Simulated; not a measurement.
## Ca (Fm-3m, 1 atom in the cell): heat capacity C_V against temperature, fitted and tested on a withheld row

System: Ca (Fm-3m, 1 atom in the cell), 1 Ca in the cell. Cell as run: a = 3.857, b = 3.857, c = 3.857 Å, angles 60.0, 60.0, 60.0°, 1 atoms. From the study “Ca (Fm-3m, 1 atom in the cell): phonons and vibrational spectra”.

Method: DFT PBEsol, scalar-relativistic, plane waves, PAW. Settings shared by all rows: cutoff 420 eV, 16×16×16 k-mesh, 4×4×4 q-mesh, Methfessel-Paxton occupations, smearing width 0.15 eV. These are harmonic frequencies at zero temperature: anharmonic shifts, linewidths and thermal expansion are left out.

Harmonic thermodynamic functions per atom, from the density of states. Interpolated from a 4×4×4 q mesh.

Results; the value marked ? is withheld:

```
temperature (K)  heat capacity C_V (J/mol-atom/K)
              0                              0.00
             50                             11.26
            100                             19.81
            200                             23.48
            300                                 ?
            400                             24.56
            500                             24.70
            600                             24.77
            700                             24.82
            800                             24.84
            900                             24.86
           1000                             24.88
```

**Question.** Fit the rows given and predict the heat capacity C_V at temperature = 300 K.

**Law.** At high temperature the harmonic heat capacity approaches 3R as C_V = 3R (1 − Θ²/20T² + b/T⁴), a parabola in 1/T², with Θ the second-moment Debye temperature. Only rows above 0.85 × 3R are used. In symbols, C_V = c0 + c1 w + c2 w², w = 10⁴/T², with heat capacity C_V in J/mol-atom/K.

**Fit.** Least squares on 8 rows gives c0 = 24.9387, c1 = -6.0839 and c2 = 0.99594.

```
temperature (K)         w  computed     fit  computed − fit
            200      0.25     23.48  23.480           0.000
            400    0.0625     24.56  24.562          -0.002
            500      0.04     24.70  24.697           0.003
            600  0.027778     24.77  24.770           0.000
            700  0.020408     24.82  24.815           0.005
            800  0.015625     24.84  24.844          -0.004
            900  0.012346     24.86  24.864          -0.004
           1000      0.01     24.88  24.878           0.002
```

The intercept, 24.94, stands against 3R = 24.94 J/(mol K). From the linear term, Θ = √(−20 × 10⁴ c1 / c0) = 221 K.

**Prediction.** At temperature = 300 K, w = 0.11111, so the law predicts 24.275 J/mol-atom/K. The computed value is 24.28 J/mol-atom/K, within one unit of its last digit of the prediction. The row lies between fitted rows, so this is an interpolation. The miss is of the size of the rounding of the printed values.

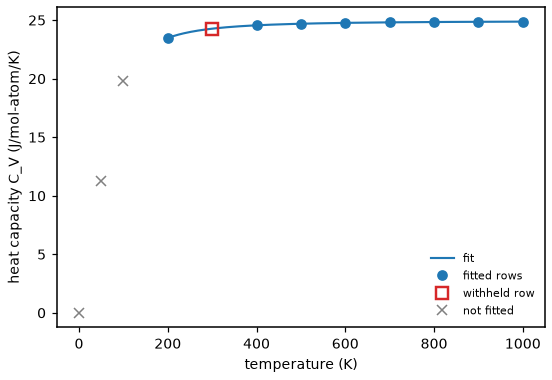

The rows, the fitted law and the withheld row.

The run (DFPT phonons, PBEsol, Ca, 1 atom, k-mesh 16×16×16, cutoff 420 eV, q-mesh 4×4×4) took 1.8 min on 4 threads of Arm Neoverse V2, shared host.

[Logs are printed without paths, hosts, clocks, repeated set-up lines and the standing remarks that a program may print on its own settings, such as how far it seeks lower states.]

[Hosts, paths, dates, database ids (printed as entryN), source tags and the programs' standing remarks are cut or masked in the printed files.]
